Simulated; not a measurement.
# BeSe: thermal expansion from first principles

BeSe, cubic, space group F4̄3m (No. 216); a = 5.178 Å. Computed with PBE phonons from the program in the quasi-harmonic approximation.

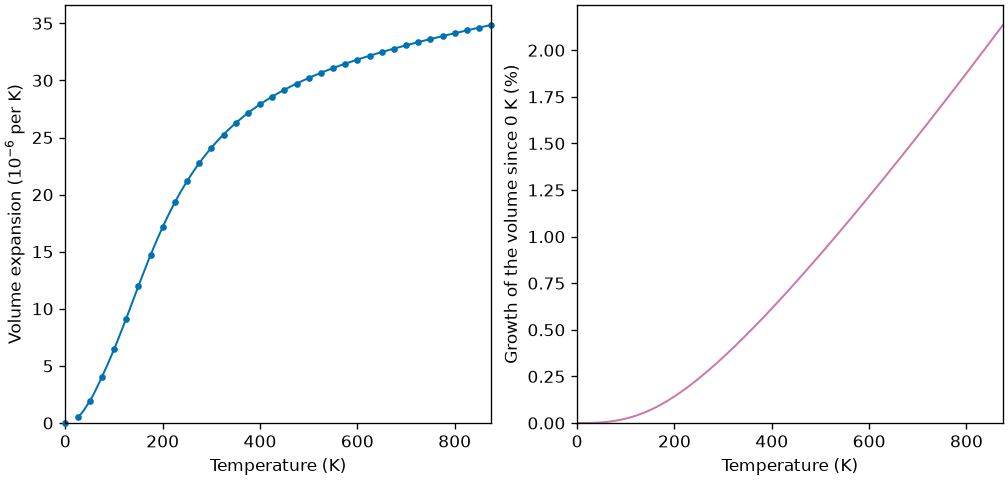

At 300 K the volume grows by 24.1 × 10⁻⁶ per kelvin, which is 8.0 × 10⁻⁶ for a length. From 0 to 875 K the volume grows by 2.14 % in all. The quasi-harmonic approximation behind this lets the phonons depend on the volume and on nothing else, which fails near melting.

Measured cost: 2.4 min on 2 threads of Arm Neoverse V2, shared host (DFPT phonons, PBE, BeSe, 2 atoms, k-mesh 8×8×8, cutoff 420 eV, q-mesh 4×4×4).
